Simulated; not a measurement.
**Bi$_{2}$SO$_{2}$: single-point calculation**

- system: Bi$_{2}$SO$_{2}$ (10 atoms in the cell)
- method: DFT r2SCAN, scalar-relativistic, plane waves, PAW, no spin polarisation

The structure derives from a Materials Project entry. It belongs to a series of runs on one base structure; here: the database's cell and atoms. Figures and captions count atoms from 1; the log counts them from 0 in places.

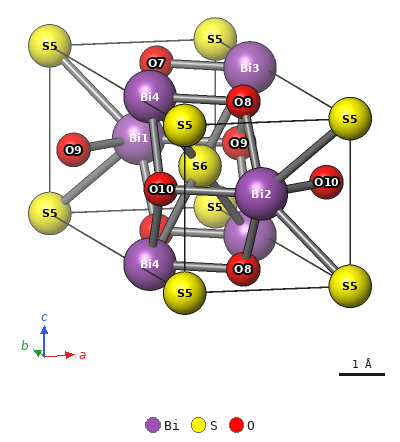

Fig. 1: The structure (ball-and-stick view of the cell of the calculation, seen slightly off an axis; atoms are numbered from 1 in the order of the input). An atom can appear more than once, as a periodic image. Near neighbours in the periodic cell (some may lie outside the picture): Bi has 4 O at 2.24 to 2.38 Å and 2 S at 3.05 Å; S has 4 Bi at 3.05 Å; O has 4 Bi at 2.24 to 2.38 Å.

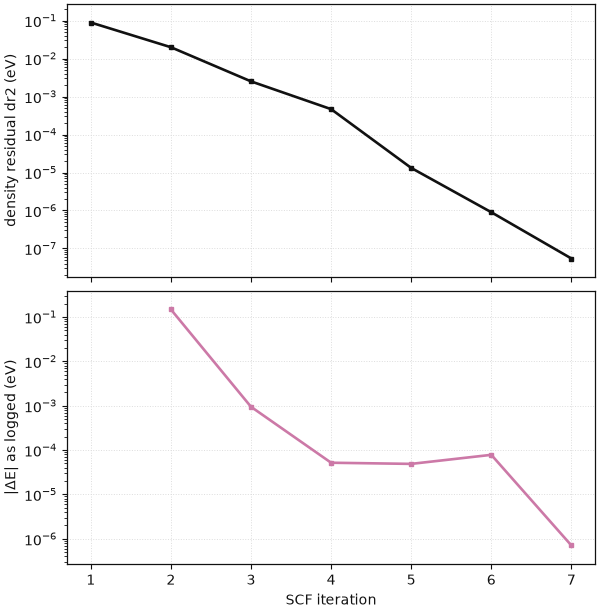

Fig. 2: Convergence of the self-consistent field: density residual dr2 and size of the energy change against the SCF iteration. The residual falls at every step.

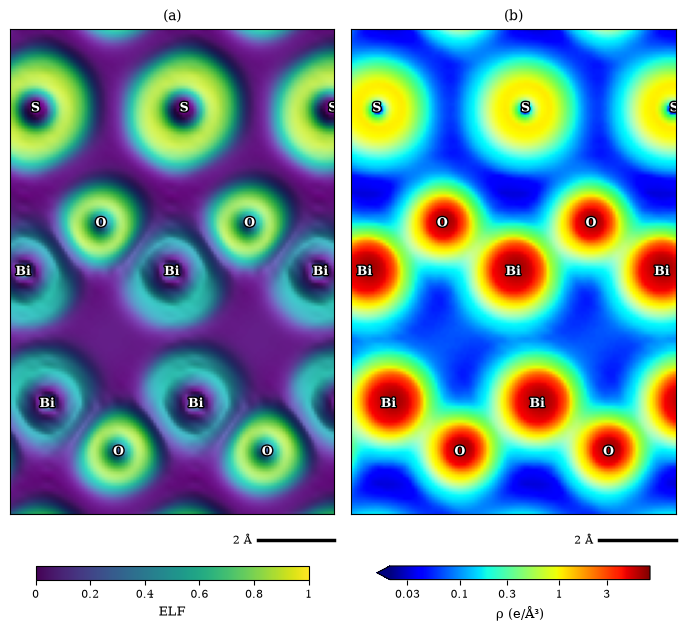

Fig. 3: (a) electron localisation function; (b) valence pseudo-density on the (001) plane of the conventional cell. Atoms in the plane: Bi, S and O. Bi–O (2.24 Å): ρ at the midpoint is about 0.55 e/Å³; the ELF peaks at about 0.85 in the valence shell of O, 0.6 Å from its nucleus, and drops to about 0.20 between the two atoms. Bi–O (2.38 Å): ρ is about 0.42 e/Å³ halfway; the ELF peaks at about 0.85 in the valence shell of O, 0.6 Å from its nucleus, and drops to about 0.20 between the two atoms. Away from the nuclei the density in this plane falls to 0.03 e/Å³ at its lowest. The strong features right at Bi lie inside the PAW spheres (semicore, d or f shells) and say nothing about bonding. In a PAW calculation such maps are meaningful between the atoms, not at the nuclei.

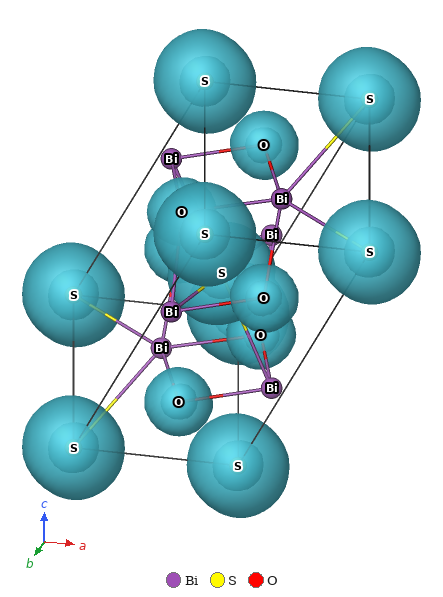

Fig. 4: Isosurface of the ELF at 0.75 (cyan), seen at an oblique angle. Only the valence region is drawn (cores and ρ < 0.01 e/Å³ removed). Sticks mark near contacts. The outline is the cell set on symmetry axes. Profiles from the grid: Bi–O (2.24 Å): the ELF peaks at about 0.85 in the valence shell of O, 0.6 Å from its nucleus, and drops to about 0.20 between the two atoms. Bi–S (3.05 Å): the ELF peaks at about 0.85 in the valence shell of S, 0.8 Å from its nucleus, and drops to about 0.20 between the two atoms.

These pictures come from the run below.

## The input
```yaml
crystal:
  lattice:
    - [3.87729595, 0.0, 0.0]
    - [0.0, 11.96368844, 0.0]
    - [0.0, 0.0, 3.84260289]
  atoms:
    - { symbol: Bi, position: [0.4193374, 0.85612083, 0.5] }
    - { symbol: Bi, position: [0.5806626, 0.14387917, 0.5] }
    - { symbol: Bi, position: [0.9193374, 0.64387917, 0.0] }
    - { symbol: Bi, position: [0.0806626, 0.35612083, 0.0] }
    - { symbol: S, position: [0.0, 0.0, 0.0] }
    - { symbol: S, position: [0.5, 0.5, 0.5] }
    - { symbol: O, position: [0.44099725, 0.74910853, 0.0] }
    - { symbol: O, position: [0.55900275, 0.25089147, 0.0] }
    - { symbol: O, position: [0.94099725, 0.75089147, 0.5] }
    - { symbol: O, position: [0.05900275, 0.24910853, 0.5] }
basis:
  ecutwfc: 500
kpoints:
  mp_grid: { grid: [8, 4, 8] }
hamiltonian:
  xc: r2scan
scf:
  occupations: { method: gaussian, width: 0.02 }
output:
  forces: true
  stress: true
  eigenvalues: true
  populations: true
  write_density: true
  write_potential: true
  elf: true
  volumetric_format: npy
```

Run as:
```bash
dft run input.yaml --threads 2 --pin off --max-ram 5120MiB --backend cpu --events-out ev --progress --plain --runs-dir out
```

## The program's output
```
Engine: dft, x86_64-unknown-linux-gnu
Pseudopotentials: kind: paw
Pseudopotential: Bi, paw, valence charge 15, recommended cutoff 500 eV (meta_gga), Bi.paw
Pseudopotential: S, paw, valence charge 6, recommended cutoff 500 eV (meta_gga), S.paw
Pseudopotential: O, paw, valence charge 6, recommended cutoff 500 eV (meta_gga), O.paw
Functional definition: r2SCAN
  parameter k0 = 0.174
  parameter k1 = 0.065
  parameter a1 = 4.9479
  exchange = r2scan_x(k0 = k0, k1 = k1, a1 = a1)
  correlation = r2scan_c
Crystal: 10 atoms, lattice volume = 178.246 Å³
Basis set: ecut = 500 eV, 4451 PW (Γ), exchange–correlation on 120×360×120 points (64 copies of the dense FFT grid, shifted against one another)
Bands: 58, of which v1, the nominal top of the filled ones, is band 48 counted from 1 (47 counted from 0)
Symmetry: 8 space group operations
Space group: Pnnm (ITA 58), of the structure as read, at distance tolerance 5.6e-5 Å
k-points: 75 of 256
Non-local potential: Bi, projectors of the file, l = 0: 2, l = 1: 2, l = 2: 2, l = 3: 2
Non-local potential: S, projectors of the file, l = 0: 2, l = 1: 2, l = 2: 2
Non-local potential: O, projectors of the file, l = 0: 2, l = 1: 2, l = 2: 1
PAW form: soft (Blöchl's): semilocal exchange-correlation on the pseudo side does not see the compensation charge
PAW frozen core: Bi, regenerated for the run's functional (the file was generated under x = pbe(κ = 0.804, μ = 0.2195149727645171), c = pbe(β = 0.06672455060314922))
PAW frozen core: S, regenerated for the run's functional (the file was generated under x = pbe(κ = 0.804, μ = 0.2195149727645171), c = pbe(β = 0.06672455060314922))
PAW frozen core: O, regenerated for the run's functional (the file was generated under x = pbe(κ = 0.804, μ = 0.2195149727645171), c = pbe(β = 0.06672455060314922))
PAW one-centre angular grid: Bi, 590 points (default); XC on 160 Gauss nodes
PAW one-centre angular grid: S, 302 points (default); XC on 160 Gauss nodes
PAW one-centre angular grid: O, 302 points (default); XC on 160 Gauss nodes
Initial density: superposition of atomic densities (neutral atoms: chi_scale 0, normalization atom), corrected by the library's trained network
Initial wavefunctions: pseudopotential atomic-orbital guess
Functional: x = r2scan, c = r2scan; τ floored in thin density (d = 2e-4 eV/Å³)
SCF iter   1: F=—  HF=-53730.070593 eV  |F-HF|=—  |Δ(HF+E_count)|=         —  Δρ=7.08e-3  dr2=8.91e-2  dr2_τ=2.36e-1  ethr=1.77e-3  ⟨swp⟩=6.0  Hψ=16387  notcnv=0
preconditioner: auto → Resta (q_TF=auto, 2.461 Å⁻¹)  ε∞=3.2  [insulator: Δε(μ)=1.214 eV  Ē_g=18.237 eV  σ=0.020 eV  W_gap=1.00  n_scr=48 (ndim 8)  ℏωp=27.3 eV  f_vac=0.000  D(μ)=0.00/eV (n_scr^D=0)  ε∞_Penn≈3.2]
SCF iter   2: F=—  HF=-53730.218450 eV  |F-HF|=—  |Δ(HF+E_count)|=   1.48e-1  Δρ=4.16e-3  dr2=1.99e-2  dr2_τ=1.96e-3  ethr=9.28e-5  ⟨swp⟩=2.1  Hψ=7626  notcnv=0  defer=259
SCF iter   3: F=—  HF=-53730.219396 eV  |F-HF|=—  |Δ(HF+E_count)|=   9.46e-4  Δρ=1.17e-3  dr2=2.51e-3  dr2_τ=3.10e-4  ethr=2.08e-5  ⟨swp⟩=2.0  Hψ=5097  notcnv=0  defer=259
SCF iter   4: F=—  HF=-53730.219448 eV  |F-HF|=—  |Δ(HF+E_count)|=   5.19e-5  Δρ=4.66e-4  dr2=4.66e-4  dr2_τ=3.98e-5  ethr=2.61e-6  ⟨swp⟩=2.0  Hψ=6509  notcnv=0  defer=259
SCF iter   5: F=—  HF=-53730.219399 eV  |F-HF|=—  |Δ(HF+E_count)|=   4.89e-5  Δρ=1.00e-4  dr2=1.32e-5  dr2_τ=1.49e-6  ethr=4.86e-7  ⟨swp⟩=2.0  Hψ=5432  notcnv=0  defer=259
SCF iter   6: F=—  HF=-53730.219320 eV  |F-HF|=—  |Δ(HF+E_count)|=   7.82e-5  Δρ=2.34e-5  dr2=8.99e-7  dr2_τ=3.69e-8  ethr=1.37e-8  ⟨swp⟩=2.0  Hψ=5969  notcnv=0  defer=259
SCF iter   7: F=-53730.219321 eV  HF=-53730.219321 eV  |F-HF|=8.16e-9  |Δ(HF+E_count)|=   7.09e-7  Δρ=5.27e-6  dr2=5.44e-8  dr2_τ=2.24e-9  ethr=1.04e-10  ⟨swp⟩=15.1  Hψ=37444  notcnv=0
SCF 1 converged in 7 iterations: F = -53730.219321 eV  dr2 = 5.44e-8
  Residual-converged pass: ⟨swp⟩=1.1  Hψ=4656  notcnv=0  max |occ|·‖R‖ = 7.1e-9 eV (tolerance 1.0e-8 eV)  dr2=5.44e-8  dr2_τ=2.24e-9  dr2_onsite=2.57e-9  max |Δocc| = 0.0e0
  greatest PAW one-centre occupation: 0.990 electrons in one spin orbital (limit 2), on the Bi atom at site 1 (counted from 0), in its partial waves of l = 2
SCF converged after 7 iterations
Free energy (F): -53730.219321 eV
Harris-Foulkes:  -53730.219321 eV  (|F-HF|=8.16e-9)
Internal energy: -53730.219321 eV  (E = F + TS)
E sigma→0 (E₀):  -53730.219321 eV
Fermi energy:    10.570122 eV
--- Per-component energies (eV) ---
  E_band       = -358.977637
  E_kinetic    = 2118.807029
  E_local      = -7745.497238  (includes V_loc(G=0)·N_el)
  E_nonlocal   = 2509.833077
  E_hartree    = 2631.946862
  E_xc         = -1045.250175
  E_vxc        = -1241.002008  (∫ρ·V_xc dr)
  E_paw        = -44613.476321  (= ΣΔE_a)
  E_vpaw       = -1342.499531  (= ΣTr[D̂ρ^β])
  E_aug_tail   = 0.002887  (compensation charges beyond the density's cutoff)
  E_vtau       = 77.491040  (kinetic-family band-sum trace: ∫τ·v_τ [+ j·A + Jᵃ·Aᵃ] dr)
  E_ewald      = -7589.740334
  E_core_change = 3.154892  (= ΣΔE_core)
  E_smearing   = -0.000000  (= −TS)
  E_closure    = 0.000000  (closes the sum)
  Σ components = -53730.219321   (vs F -53730.219321, Δ=0.00e0)
--- Forces (eV/Å), atoms counted from 1 ---
  atom   1  Bi    -0.06592978    -0.04202378     0.00000000
  atom   2  Bi     0.06592978     0.04202378     0.00000000
  atom   3  Bi    -0.06592978     0.04202378     0.00000000
  atom   4  Bi     0.06592978    -0.04202378     0.00000000
  atom   5  S      0.00000000     0.00000000     0.00000000
  atom   6  S      0.00000000     0.00000000     0.00000000
  atom   7  O      0.05989068    -0.00165101     0.00000000
  atom   8  O     -0.05989068     0.00165101     0.00000000
  atom   9  O      0.05989068     0.00165101     0.00000000
  atom  10  O     -0.05989068    -0.00165101     0.00000000
  max |Σ_I F_I| component: 6.94e-18 eV/Å
--- Stress (GPa, compression-positive) ---
        0.157996       0.000000       0.000000
        0.000000       0.292341       0.000000
        0.000000       0.000000       0.171715
  P = ⅓ Tr σ = 0.2074 GPa (2.074 kbar)
--- Band table (eV; the first three rows and the last of 75) ---
  k-point 0: bands = ["-13.6952", "-13.6952", "-13.4639", "-13.4412", "-13.4386", "-13.4374", "-13.4354", "-13.4278", "-13.4250", "-13.4173", "-13.3950", "-13.3859", "-13.3713", "-13.3710", "-13.3634", "-13.3598", "-13.3515", "-13.3434", "-13.3433", "-13.3426", "-10.5311", "-10.5137", "-7.9507", "-7.9505", "-2.9990", "-2.3511", "-0.8553", "0.6478", "1.7402", "2.5867", "4.4556", "4.4671", "4.4879", "4.5638", "7.0795", "7.0898", "7.4720", "7.5508", "7.5519", "7.5988", "7.7586", "8.1526", "8.9461", "9.0004", "9.0938", "9.2964", "9.4876", "9.6002", "11.1681", "11.8914", "13.6855", "13.7614", "14.0841", "14.9828", "15.3082", "15.3108", "15.3839", "15.8076"]
  k-point 1: bands = ["-13.6898", "-13.6891", "-13.4620", "-13.4395", "-13.4351", "-13.4336", "-13.4332", "-13.4291", "-13.4221", "-13.4168", "-13.3987", "-13.3957", "-13.3897", "-13.3731", "-13.3700", "-13.3641", "-13.3522", "-13.3492", "-13.3453", "-13.3443", "-10.4139", "-10.3962", "-8.0186", "-8.0183", "-2.8730", "-2.2506", "-0.8039", "0.4734", "1.6573", "2.2223", "4.4367", "4.5424", "4.6025", "4.6215", "6.7991", "6.8245", "7.2953", "7.3994", "7.4047", "7.4534", "7.5239", "8.1894", "8.8188", "9.1513", "9.2442", "9.3001", "9.4894", "9.5241", "11.8350", "12.3868", "13.5248", "13.8995", "14.4439", "14.7198", "14.8890", "15.4064", "15.4880", "15.9566"]
  k-point 2: bands = ["-13.6767", "-13.6735", "-13.4830", "-13.4732", "-13.4579", "-13.4354", "-13.4301", "-13.4277", "-13.4138", "-13.4110", "-13.4019", "-13.4018", "-13.3912", "-13.3870", "-13.3744", "-13.3631", "-13.3493", "-13.3478", "-13.3477", "-13.3458", "-10.0885", "-10.0709", "-8.2336", "-8.2314", "-2.5005", "-1.9709", "-0.6316", "0.0735", "1.3255", "1.3607", "4.3768", "4.7776", "4.8917", "4.9270", "6.2502", "6.4225", "6.6488", "6.6632", "6.9741", "7.0977", "7.2877", "8.2334", "9.1477", "9.1986", "9.3202", "9.4404", "9.5210", "9.6263", "12.9374", "13.2558", "13.9072", "13.9337", "14.0135", "14.6096", "14.9205", "15.1258", "15.9042", "15.9217"]
  k-point 74: bands = ["-13.6817", "-13.6817", "-13.6790", "-13.6790", "-13.4249", "-13.4249", "-13.4047", "-13.4047", "-13.3809", "-13.3809", "-13.3603", "-13.3603", "-13.3599", "-13.3599", "-13.3476", "-13.3476", "-13.3468", "-13.3468", "-13.3375", "-13.3375", "-8.7678", "-8.7678", "-8.7671", "-8.7671", "-1.0448", "-1.0448", "-1.0243", "-1.0243", "-0.6635", "-0.6635", "4.7544", "4.7544", "4.7767", "4.7767", "5.3336", "5.3336", "6.3234", "6.3234", "7.5387", "7.5387", "7.9602", "7.9602", "8.2553", "8.2553", "8.2566", "8.2566", "9.0085", "9.0085", "12.6310", "12.6310", "12.7081", "12.7081", "14.2795", "14.2795", "16.2439", "16.2439", "16.2925", "16.2925"]
--- Löwdin populations: 10 sites ---
  site symbol       q [e]
     0     Bi     13.6714
     1     Bi     13.6714
     2     Bi     13.6714
     3     Bi     13.6714
     4      S      6.7778
     5      S      6.7778
     6      O      6.8290
     7      O      6.8290
     8      O      6.8290
     9      O      6.8290
  spilling = 0.004612 (of n_electrons = 96.000000)
```

## File populations.tsv
```
# site	symbol	l	j	q
# orbitals = lowdin
# n_electrons = 96.000000
# spilling = 0.004612
0	Bi	0_6S	-	1.909543
0	Bi	1_6P	-	1.765408
0	Bi	2_5D	-	9.996446
1	Bi	0_6S	-	1.909543
1	Bi	1_6P	-	1.765408
1	Bi	2_5D	-	9.996446
2	Bi	0_6S	-	1.909543
2	Bi	1_6P	-	1.765408
2	Bi	2_5D	-	9.996446
3	Bi	0_6S	-	1.909543
3	Bi	1_6P	-	1.765408
3	Bi	2_5D	-	9.996446
4	S	0_3S	-	1.858469
4	S	1_3P	-	4.919359
5	S	0_3S	-	1.858469
5	S	1_3P	-	4.919359
6	O	0_2S	-	1.820576
6	O	1_2P	-	5.008419
7	O	0_2S	-	1.820576
7	O	1_2P	-	5.008419
8	O	0_2S	-	1.820576
8	O	1_2P	-	5.008419
9	O	0_2S	-	1.820576
9	O	1_2P	-	5.008419
```

## Results in brief

```csv
quantity,value
outcome,converged
space group (tolerance 0.01 Å),Pnnm (58)
electrons treated,96
free energy,−53730.2193 eV
Fermi energy,10.570 eV
gap on the k-point mesh,1.20 eV
pressure,0.21 GPa
largest force (length of the vector),0.078 eV/Å
hardware,"2 threads of Intel Xeon (Granite Rapids), 32 GiB of memory available, shared host"
wall time,29 s (CPU time 57 s)
peak memory,1.4 GiB
```

Spin–orbit coupling is left out, which matters for Bi.
